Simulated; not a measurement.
# MgSiH+ (triplet): one geometry, many settings

Aim: run MgSiH+ (triplet) at one geometry under a spread of methods and options, and see what each costs and gives.

Program: an electronic-structure code, Gaussian basis. Level of theory: the settings change from run to run. These are calculated values, not measurements.

11 further runs of the same task are left out: 3 that didn't finish, 8 set aside as unsound or not needed. Runs told in other sessions of the task aren't counted.

## (1) The system

The geometry is a PBE0/def2-TZVP stationary point (not a proven minimum) of the parent state, kept for this charge and spin.

3 atoms, charge 1, spin multiplicity 3.

Atoms are counted from 1 here; the program's logs count them from 0.

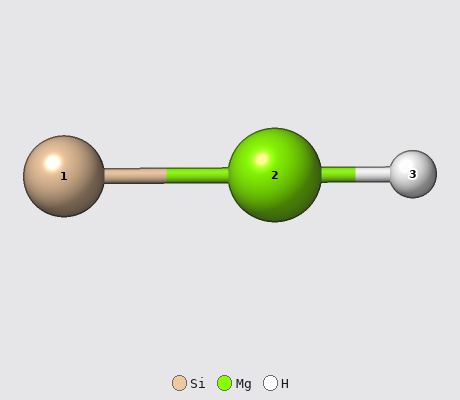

The structure; silicon light orange, magnesium green, hydrogen white; atoms are numbered from 1 in the order of the file.

## (2) NEVPT4(SD)(2,5)/6-31G

in.yaml

```yaml
crystal:
  periodic: [false, false, false]
  atoms:
    - {symbol: Si, position_ang: [0.000000, 0.000000, 2.310310]}
    - {symbol: Mg, position_ang: [0.000000, 0.000000, -0.300285]}
    - {symbol: H, position_ang: [0.000000, 0.000000, -2.010025]}
basis:
  gaussian: {orbitals: 6-31G}
total_charge: 1
magnetization: {spin_polarized: false, initial_magnetization: 2}
correlation: {method: fic_nevpt4_sd, electrons: outside_noble_gas, active_space: {window: {electrons: 2, orbitals: 5}}}
```

The run is started by

```sh
dft run in.yaml --threads 1 --pin off --events-out ev --progress --plain --max-ram 2393MiB
```

The log of the run:

```text
Functional definition: HF
  name "HF"
  cite "Fock, Z. Phys. 61, 126 (1930) doi:10.1007/BF01340294"
  parent pbe
  exchange = exact_x
  correlation = 0
304 factors; integrals over basis functions are off by at most 9.9e-5 eV
mean field evaluation 1: about -13298.5640 eV, gradient 5.4e0 eV
mean field evaluation 2: about -13298.5903 eV, gradient 5.5e0 eV
mean field evaluation 4: about -13299.3291 eV, gradient 1.0e0 eV
mean field evaluation 8: about -13299.3560 eV, gradient 1.4e-3 eV
mean field evaluation 16: about -13299.3560 eV, gradient 1.3e-5 eV
mean field -13299.35599795 eV, -488.7423182973 hartree, gradient 6.4e-6 eV, S^2 2.000000; 4 other end points of the search recorded, 0 dependent functions left out
reference -13299.35599795 eV, -488.7423182973 hartree; 14, 12 occupied and 14, 16 virtual orbitals, 304 factors
state -13299.39154410 eV, -488.7436245942 hartree
state -13299.39154410 eV, -488.7436245942 hartree; corrected -13300.66310651 eV, -488.7903536512 hartree
WARN: 1 active orbitals are nearly empty or full. The corrections depend on them more than the energy does, and are more stable in an active space without them
Total energy: -13300.66310651 eV, -488.7903536512 hartree
```

It took 0.9 s on 1 thread of Arm Neoverse V2, shared host.

From the report: 8 determinants; active occupations 1.00, 1.00, 0.00, 0.00, 0.00. The report marks this result as in doubt.

## (3) CASCI(2,4)/6-31G

in.yaml, as its differences from that of step 2:

```diff
@@ -10,2 +10,3 @@
 magnetization: {spin_polarized: false, initial_magnetization: 2}
-correlation: {method: fic_nevpt4_sd, electrons: outside_noble_gas, active_space: {window: {electrons: 2, orbitals: 5}}}
+correlation: {active_space: {window: {electrons: 2, orbitals: 4}, fixed_orbitals: true}}
+output: {forces: true}
```

Same command.

The log of the run:

```text
Functional definition: HF
  name "HF"
  cite "Fock, Z. Phys. 61, 126 (1930) doi:10.1007/BF01340294"
  parent pbe
  exchange = exact_x
  correlation = 0
304 factors; integrals over basis functions are off by at most 9.9e-5 eV
mean field evaluation 1: about -13298.5640 eV, gradient 5.4e0 eV
mean field evaluation 2: about -13298.5903 eV, gradient 5.5e0 eV
mean field evaluation 4: about -13299.3291 eV, gradient 1.0e0 eV
mean field evaluation 8: about -13299.3560 eV, gradient 1.4e-3 eV
mean field evaluation 16: about -13299.3560 eV, gradient 1.3e-5 eV
mean field -13299.35599795 eV, -488.7423182973 hartree, gradient 6.4e-6 eV, S^2 2.000000; 4 other end points of the search recorded, 0 dependent functions left out
reference -13299.35599795 eV, -488.7423182973 hartree; 14, 12 occupied and 14, 16 virtual orbitals, 304 factors
state -13299.35599795 eV, -488.7423182973 hartree
the calculation of the forces begins
mean field evaluation 32: about -13299.3175 eV, gradient 1.6e-1 eV
Total energy: -13299.35599795 eV, -488.7423182973 hartree
Atom 0 at     0.000000     0.000000     2.310310 Å, force     0.000000    -0.000000     1.079122 eV/Å
Atom 1 at     0.000000     0.000000    -0.300285 Å, force    -0.000000     0.000000    -1.385782 eV/Å
Atom 2 at     0.000000     0.000000    -2.010025 Å, force    -0.000000     0.000000     0.306660 eV/Å
Dipole moment:     0.000000     0.000000     0.499581 e Å
```

Run time: 0.33 s. Hardware: 1 thread of Arm Neoverse V2, shared host.

From the report: 4 determinants; active occupations 1.00, 1.00, 0.00, 0.00. With so small a space the active step adds no correlation: the energy is the mean field's.

## (4) CISD/STO-3G

in.yaml

```yaml
crystal:
  periodic: [false, false, false]
  atoms:
    - {symbol: Si, position_ang: [0.000000, 0.000000, 2.310310]}
    - {symbol: Mg, position_ang: [0.000000, 0.000000, -0.300285]}
    - {symbol: H, position_ang: [0.000000, 0.000000, -2.010025]}
basis:
  gaussian: {orbitals: STO-3G}
total_charge: 1
magnetization: {spin_polarized: false, initial_magnetization: 2}
correlation: {active_space: {ras: {orbitals: [2, 2, 5], electrons: 6, max_holes: 2, max_particles: 2}, fixed_orbitals: true}}
scf: {lower_state_search: off}
```

The command is unchanged.

The log of the run:

```text
Functional definition: HF
  name "HF"
  cite "Fock, Z. Phys. 61, 126 (1930) doi:10.1007/BF01340294"
  parent pbe
  exchange = exact_x
  correlation = 0
these checks for a lower state are left out or cut short: stability, starts, cluster_reference, orbital_swaps, neighbouring_geometries, increment
186 factors; integrals over basis functions are off by at most 2.0e-4 eV
mean field evaluation 1: about -13143.3773 eV, gradient 8.1e0 eV
mean field evaluation 2: about -13143.4640 eV, gradient 8.3e0 eV
mean field evaluation 4: about -13144.4964 eV, gradient 1.4e0 eV
mean field evaluation 8: about -13144.5327 eV, gradient 2.2e-1 eV
mean field -13144.53430540 eV, -483.0527260379 hartree, gradient 1.7e-6 eV, S^2 2.000000; 0 other end points of the search recorded, 0 dependent functions left out
reference -13144.53430540 eV, -483.0527260379 hartree; 14, 12 occupied and 5, 7 virtual orbitals, 186 factors
state -13145.71948708 eV, -483.0962806616 hartree
Total energy: -13145.71948708 eV, -483.0962806616 hartree
Checks for a lower state left out: stability, starts, cluster_reference, orbital_swaps, neighbouring_geometries, increment
```

Wall time 0.09 s (1 thread of Arm Neoverse V2, shared host).

From the report: 300 determinants.

## (5) CCSDT on ROHF/6-31G

in.yaml

```yaml
crystal:
  periodic: [false, false, false]
  atoms:
    - {symbol: Si, position_ang: [0.000000, 0.000000, 2.310310]}
    - {symbol: Mg, position_ang: [0.000000, 0.000000, -0.300285]}
    - {symbol: H, position_ang: [0.000000, 0.000000, -2.010025]}
basis:
  gaussian: {orbitals: 6-31G}
total_charge: 1
magnetization: {spin_polarized: false, initial_magnetization: 2}
correlation: {method: ccsdt, electrons: outside_noble_gas, diis_vectors: 2}
output: {forces: true}
```

Launched as before.

The log of the run:

```text
Functional definition: HF
  name "HF"
  cite "Fock, Z. Phys. 61, 126 (1930) doi:10.1007/BF01340294"
  parent pbe
  exchange = exact_x
  correlation = 0
545 factors; integrals over basis functions are off by at most 6.7e-8 eV
mean field evaluation 1: about -13298.5637 eV, gradient 5.4e0 eV
mean field evaluation 2: about -13298.5903 eV, gradient 5.5e0 eV
mean field evaluation 4: about -13299.3292 eV, gradient 1.0e0 eV
mean field evaluation 8: about -13299.3561 eV, gradient 1.4e-3 eV
mean field evaluation 16: about -13299.3164 eV, gradient 1.4e-1 eV
mean field evaluation 32: about -13299.3573 eV, gradient 7.4e-1 eV
mean field evaluation 64: about -13295.9505 eV, gradient 4.5e-1 eV
mean field evaluation 96: about -13299.3561 eV, gradient 7.1e-3 eV
mean field evaluation 128: about -13294.9210 eV, gradient 2.7e-2 eV
mean field -13299.35610465 eV, -488.7423222185 hartree, gradient 6.2e-6 eV, S^2 2.000000; 6 other end points of the search recorded, 0 dependent functions left out
mean field evaluation 160: about -13299.3878 eV, gradient 2.1e-4 eV
determinant -13299.35610465 eV, -488.7423222185 hartree, with singles and doubles -13300.77670016 eV, -488.7945281406 hartree
determinant -13297.96221225 eV, -488.6910976178 hartree, with singles and doubles -13299.56869406 eV, -488.7501347352 hartree
determinant -13295.94849392 eV, -488.6170948341 hartree, with singles and doubles -13297.93275575 eV, -488.6900151113 hartree
10 core orbitals not correlated: weight in the atoms' cores, before any rotation towards them, 1.000 or more for the frozen orbitals, at most 0.000 for the correlated occupied ones
reference -13299.35610465 eV, -488.7423222185 hartree; 4, 2 occupied and 14, 16 virtual orbitals, 545 factors
second order -0.89299441 eV of doubles, -0.01423491 eV of singles
cycle   1  -1.19453527 eV  change   -2.9e-1 eV  update   6.2e-2
cycle   2  -1.41165976 eV  change   -2.2e-1 eV  update   3.4e-2
cycle   3  -1.43452028 eV  change   -2.3e-2 eV  update   1.5e-2
cycle   4  -1.44290906 eV  change   -8.4e-3 eV  update   7.7e-3
cycle   5  -1.44660084 eV  change   -3.7e-3 eV  update   4.4e-3
cycle   6  -1.44798896 eV  change   -1.4e-3 eV  update   2.7e-3
cycle   7  -1.44830734 eV  change   -3.2e-4 eV  update   1.7e-3
cycle   8  -1.44808356 eV  change    2.2e-4 eV  update   9.5e-4
cycle   9  -1.44780766 eV  change    2.8e-4 eV  update   5.9e-4
cycle  10  -1.44755084 eV  change    2.6e-4 eV  update   3.9e-4
cycle  11  -1.44740830 eV  change    1.4e-4 eV  update   2.6e-4
cycle  12  -1.44728443 eV  change    1.2e-4 eV  update   1.9e-4
cycle  13  -1.44717996 eV  change    1.0e-4 eV  update   1.4e-4
cycle  14  -1.44713131 eV  change    4.9e-5 eV  update   1.0e-4
cycle  15  -1.44708638 eV  change    4.5e-5 eV  update   7.8e-5
cycle  16  -1.44705788 eV  change    2.8e-5 eV  update   5.6e-5
cycle  17  -1.44704832 eV  change    9.6e-6 eV  update   3.9e-5
cycle  18  -1.44704151 eV  change    6.8e-6 eV  update   2.8e-5
cycle  19  -1.44703949 eV  change    2.0e-6 eV  update   1.8e-5
cycle  20  -1.44704021 eV  change   -7.1e-7 eV  update   1.3e-5
cycle  21  -1.44704184 eV  change   -1.6e-6 eV  update   9.4e-6
cycle  22  -1.44704362 eV  change   -1.8e-6 eV  update   6.9e-6
cycle  23  -1.44704560 eV  change   -2.0e-6 eV  update   5.5e-6
cycle  24  -1.44704830 eV  change   -2.7e-6 eV  update   4.4e-6
cycle  25  -1.44705027 eV  change   -2.0e-6 eV  update   3.3e-6
cycle  26  -1.44705199 eV  change   -1.7e-6 eV  update   2.5e-6
cycle  27  -1.44705337 eV  change   -1.4e-6 eV  update   1.8e-6
cycle  28  -1.44705393 eV  change   -5.6e-7 eV  update   1.2e-6
cycle  29  -1.44705415 eV  change   -2.2e-7 eV  update   8.9e-7
cycle  30  -1.44705414 eV  change    2.8e-9 eV  update   6.6e-7
cycle  31  -1.44705402 eV  change    1.2e-7 eV  update   5.1e-7
cycle  32  -1.44705382 eV  change    2.0e-7 eV  update   4.0e-7
cycle  33  -1.44705364 eV  change    1.8e-7 eV  update   3.1e-7
the calculation of the forces begins
Total energy: -13300.80315829 eV, -488.7955004588 hartree
Atom 0 at     0.000000     0.000000     2.310310 Å, force     0.000000    -0.000000     1.165782 eV/Å
Atom 1 at     0.000000     0.000000    -0.300285 Å, force     0.000000    -0.000000    -1.049109 eV/Å
Atom 2 at     0.000000     0.000000    -2.010025 Å, force     0.000000     0.000000    -0.116673 eV/Å
Dipole moment:    -0.000000    -0.000000     0.386494 e Å
```

Run time: 3 s. Hardware: 1 thread of Arm Neoverse V2, shared host.

From the report: correlation -1.4471 eV; T1 0.036; largest double amplitude 0.09.

## (6) MRCISD+Q(relaxed)(2,5)/6-31G

in.yaml, as its differences from that of step 5:

```diff
@@ -10,3 +10,3 @@
 magnetization: {spin_polarized: false, initial_magnetization: 2}
-correlation: {method: ccsdt, electrons: outside_noble_gas, diis_vectors: 2}
-output: {forces: true}
+correlation: {method: fic_mrcisd_q_relaxed, electrons: all, active_space: {window: {electrons: 2, orbitals: 5}, states: [{multiplicity: 3, weights: [0.5, 1, 1, 1]}], root: 0}}
+scf: {lower_state_search: light}
```

Launched as before.

The log of the run:

```text
Functional definition: HF
  name "HF"
  cite "Fock, Z. Phys. 61, 126 (1930) doi:10.1007/BF01340294"
  parent pbe
  exchange = exact_x
  correlation = 0
545 factors; integrals over basis functions are off by at most 6.7e-8 eV
mean field evaluation 1: about -13298.5637 eV, gradient 5.4e0 eV
mean field evaluation 2: about -13298.5903 eV, gradient 5.5e0 eV
mean field evaluation 4: about -13299.3292 eV, gradient 1.0e0 eV
mean field evaluation 8: about -13299.3561 eV, gradient 1.4e-3 eV
mean field evaluation 16: about -13299.3561 eV, gradient 1.3e-5 eV
mean field -13299.35610465 eV, -488.7423222185 hartree, gradient 6.2e-6 eV, S^2 2.000000; 4 other end points of the search recorded, 0 dependent functions left out
reference -13299.35610465 eV, -488.7423222185 hartree; 14, 12 occupied and 14, 16 virtual orbitals, 545 factors
state -13299.29782218 eV, -488.7401803774 hartree
state -13299.29782218 eV, -488.7401803774 hartree
state -13297.94009797 eV, -488.6902849329 hartree
state -13293.80896396 eV, -488.5384685583 hartree
contracted CI cycle   1: correlation 0.00000000 eV, 0.0000000000 hartree, residual 8.84e0 eV
contracted CI cycle   2: correlation -1.47033498 eV, -0.0540338139 hartree, residual 2.51e0 eV
contracted CI cycle   3: correlation -1.58440263 eV, -0.0582257228 hartree, residual 7.83e-1 eV
contracted CI cycle   4: correlation -1.59822472 eV, -0.0587336751 hartree, residual 2.12e-1 eV
contracted CI cycle   5: correlation -1.59992260 eV, -0.0587960711 hartree, residual 9.45e-2 eV
contracted CI cycle   6: correlation -1.60023468 eV, -0.0588075397 hartree, residual 4.62e-2 eV
contracted CI cycle   7: correlation -1.60029208 eV, -0.0588096491 hartree, residual 1.59e-2 eV
contracted CI cycle   8: correlation -1.60029971 eV, -0.0588099296 hartree, residual 6.45e-3 eV
contracted CI cycle   9: correlation -1.60030071 eV, -0.0588099662 hartree, residual 2.04e-3 eV
contracted CI cycle   1: correlation -0.00000000 eV, -0.0000000000 hartree, residual 8.84e0 eV
contracted CI cycle   2: correlation -1.47033498 eV, -0.0540338139 hartree, residual 2.51e0 eV
contracted CI cycle   3: correlation -1.58440263 eV, -0.0582257228 hartree, residual 7.83e-1 eV
contracted CI cycle   4: correlation -1.59822472 eV, -0.0587336751 hartree, residual 2.12e-1 eV
contracted CI cycle   5: correlation -1.59992260 eV, -0.0587960711 hartree, residual 9.45e-2 eV
contracted CI cycle   6: correlation -1.60023468 eV, -0.0588075397 hartree, residual 4.62e-2 eV
contracted CI cycle   7: correlation -1.60029208 eV, -0.0588096491 hartree, residual 1.59e-2 eV
contracted CI cycle   8: correlation -1.60029971 eV, -0.0588099296 hartree, residual 6.45e-3 eV
contracted CI cycle   9: correlation -1.60030071 eV, -0.0588099662 hartree, residual 2.04e-3 eV
state -13299.29782218 eV, -488.7401803774 hartree; corrected -13301.00300740 eV, -488.8028447783 hartree
state -13299.29782218 eV, -488.7401803774 hartree; corrected -13301.00300740 eV, -488.8028447783 hartree
contracted CI cycle   1: correlation 0.00000000 eV, 0.0000000000 hartree, residual 8.79e0 eV
contracted CI cycle   2: correlation -1.52077423 eV, -0.0558874222 hartree, residual 2.88e0 eV
contracted CI cycle   3: correlation -1.68614182 eV, -0.0619645691 hartree, residual 1.08e0 eV
contracted CI cycle   4: correlation -1.71298683 eV, -0.0629511049 hartree, residual 3.45e-1 eV
contracted CI cycle   5: correlation -1.71780183 eV, -0.0631280529 hartree, residual 1.89e-1 eV
contracted CI cycle   6: correlation -1.71902606 eV, -0.0631730425 hartree, residual 9.99e-2 eV
contracted CI cycle   7: correlation -1.71931789 eV, -0.0631837672 hartree, residual 3.52e-2 eV
contracted CI cycle   8: correlation -1.71934983 eV, -0.0631849409 hartree, residual 1.39e-2 eV
contracted CI cycle   9: correlation -1.71935401 eV, -0.0631850945 hartree, residual 5.40e-3 eV
contracted CI cycle  10: correlation -1.71935487 eV, -0.0631851260 hartree, residual 2.22e-3 eV
state -13297.94009797 eV, -488.6902849329 hartree; corrected -13299.82757291 eV, -488.7596483576 hartree
contracted CI cycle   1: correlation 0.00000000 eV, 0.0000000000 hartree, residual 9.25e0 eV
contracted CI cycle   2: correlation -1.97892178 eV, -0.0727240340 hartree, residual 3.24e0 eV
contracted CI cycle   3: correlation -2.26589895 eV, -0.0832702504 hartree, residual 1.62e0 eV
contracted CI cycle   4: correlation -2.35465484 eV, -0.0865319694 hartree, residual 8.41e-1 eV
contracted CI cycle   5: correlation -2.39006091 eV, -0.0878331184 hartree, residual 4.68e-1 eV
contracted CI cycle   6: correlation -2.39685238 eV, -0.0880827003 hartree, residual 1.84e-1 eV
contracted CI cycle   7: correlation -2.39776821 eV, -0.0881163565 hartree, residual 6.59e-2 eV
contracted CI cycle   8: correlation -2.39792983 eV, -0.0881222959 hartree, residual 3.46e-2 eV
contracted CI cycle   9: correlation -2.39797895 eV, -0.0881241009 hartree, residual 1.65e-2 eV
contracted CI cycle  10: correlation -2.39798808 eV, -0.0881244366 hartree, residual 7.59e-3 eV
contracted CI cycle  11: correlation -2.39799020 eV, -0.0881245143 hartree, residual 3.96e-3 eV
contracted CI cycle  12: correlation -2.39799084 eV, -0.0881245379 hartree, residual 2.04e-3 eV
state -13293.80896396 eV, -488.5384685583 hartree; corrected -13297.13069433 eV, -488.6605398977 hartree
an earlier search ended where averaged states of different weights were degenerate, so these states were given the mean of their weights and the orbitals were optimised with it
Total energy: -13301.00300740 eV, -488.8028447783 hartree
```

Wall time 3.1 s (1 thread of Arm Neoverse V2, shared host).

From the report: 6 determinants; active occupations (of the averaged states) 0.71, 0.50, 0.50, 0.29, 0.00.

## (7) CISDT/6-31G

in.yaml

```yaml
crystal:
  periodic: [false, false, false]
  atoms:
    - {symbol: Si, position_ang: [0.000000, 0.000000, 2.310310]}
    - {symbol: Mg, position_ang: [0.000000, 0.000000, -0.300285]}
    - {symbol: H, position_ang: [0.000000, 0.000000, -2.010025]}
basis:
  gaussian: {orbitals: 6-31G}
total_charge: 1
magnetization: {spin_polarized: false, initial_magnetization: 2}
correlation: {active_space: {ras: {orbitals: [2, 2, 14], electrons: 6, max_holes: 3, max_particles: 3}, fixed_orbitals: true}}
```

Launched as before.

The log of the run:

```text
Functional definition: HF
  name "HF"
  cite "Fock, Z. Phys. 61, 126 (1930) doi:10.1007/BF01340294"
  parent pbe
  exchange = exact_x
  correlation = 0
304 factors; integrals over basis functions are off by at most 9.9e-5 eV
mean field evaluation 1: about -13298.5640 eV, gradient 5.4e0 eV
mean field evaluation 2: about -13298.5903 eV, gradient 5.5e0 eV
mean field evaluation 4: about -13299.3291 eV, gradient 1.0e0 eV
mean field evaluation 8: about -13299.3560 eV, gradient 1.4e-3 eV
mean field evaluation 16: about -13299.3560 eV, gradient 1.3e-5 eV
mean field -13299.35599795 eV, -488.7423182973 hartree, gradient 6.4e-6 eV, S^2 2.000000; 4 other end points of the search recorded, 0 dependent functions left out
reference -13299.35599795 eV, -488.7423182973 hartree; 14, 12 occupied and 14, 16 virtual orbitals, 304 factors
state -13300.77213925 eV, -488.7943605304 hartree
Total energy: -13300.77213925 eV, -488.7943605304 hartree
```

Run time: 0.87 s. Hardware: 1 thread of Arm Neoverse V2, shared host.

From the report: 18,636 determinants.

## (8) HF (ROHF)/STO-3G

in.yaml

```yaml
crystal:
  periodic: [false, false, false]
  atoms:
    - {symbol: Si, position_ang: [0.000000, 0.000000, 2.310310]}
    - {symbol: Mg, position_ang: [0.000000, 0.000000, -0.300285]}
    - {symbol: H, position_ang: [0.000000, 0.000000, -2.010025]}
basis:
  gaussian: {orbitals: STO-3G}
total_charge: 1
magnetization: {spin_polarized: false, initial_magnetization: 2}
hamiltonian: {xc: hf}
output: {orbitals: {seedname: orbitals}}
```

Same command.

The log of the run:

```text
Functional definition: HF
  name "HF"
  cite "Fock, Z. Phys. 61, 126 (1930) doi:10.1007/BF01340294"
  parent pbe
  exchange = exact_x
  correlation = 0
186 factors; integrals over basis functions are off by at most 2.0e-4 eV
mean field evaluation 1: about -13143.3773 eV, gradient 8.1e0 eV
mean field evaluation 2: about -13143.4640 eV, gradient 8.3e0 eV
mean field evaluation 4: about -13144.4964 eV, gradient 1.4e0 eV
mean field evaluation 8: about -13144.5327 eV, gradient 2.2e-1 eV
mean field evaluation 16: about -13144.2600 eV, gradient 2.9e0 eV
mean field -13144.53430540 eV, -483.0527260379 hartree, gradient 5.7e-5 eV, S^2 2.000000; 0 other end points of the search recorded, 0 dependent functions left out
reference -13144.53430540 eV, -483.0527260379 hartree; 14, 12 occupied and 5, 7 virtual orbitals, 186 factors
Total energy: -13144.53430540 eV, -483.0527260379 hartree
```

Wall time 0.09 s (1 thread of Arm Neoverse V2, shared host).

(Part 1 of 2 ends here.)
